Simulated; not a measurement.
# ε₂ of TiO₂: r²SCAN, LDA and PBEsol compared

Anatase (TiO₂), space group I4₁/amd (No. 141); a = 3.784 Å and c = 9.515 Å. The same cell was run with r²SCAN, LDA and PBEsol on 10 × 10 × 10 k-points with the bands interpolated in between, for independent particles. The plot shows ε₂ for a field along the optic axis.

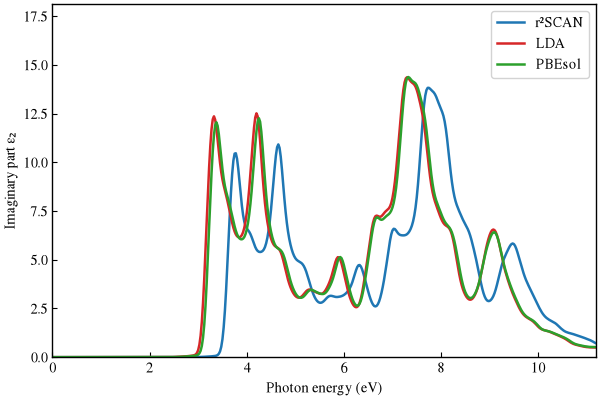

```
functional  smallest vertical gap (eV)  ε∞, field along the optic axis  one peak of ε₂ (eV)
    r²SCAN                        2.86                            5.90                  7.7
       LDA                        2.37                            6.77                  7.3
    PBEsol                        2.42                            6.66                  7.3
```

r²SCAN opens the widest vertical gap, 2.86 eV, 0.49 eV more than LDA, and has the lowest ε∞. Moved up by 0.45 eV, the curve of LDA stays within 15 % of the tallest peak from that of r²SCAN. Excitons are missing, so measured absorption is stronger near its onset. Local fields are left out. With r²SCAN the smallest gap of all, 2.52 eV, is indirect; the weak absorption that sets in there needs phonons and is missing here. All of these functionals as a rule give too small a gap.

Values given without a source come from calculations.

Run times and hardware (SCF, optical response and bands, TiO2, 6 atoms, k-mesh 8×8×8, dense mesh 10×10×10), all on 4 threads of Arm Neoverse V1, shared host:

| level | cutoff | wall time |
| --- | --- | --- |
| PBEsol | 420 eV | 42 s |
| LDA | 420 eV | 38 s |
| r2SCAN | 500 eV | 82 s |
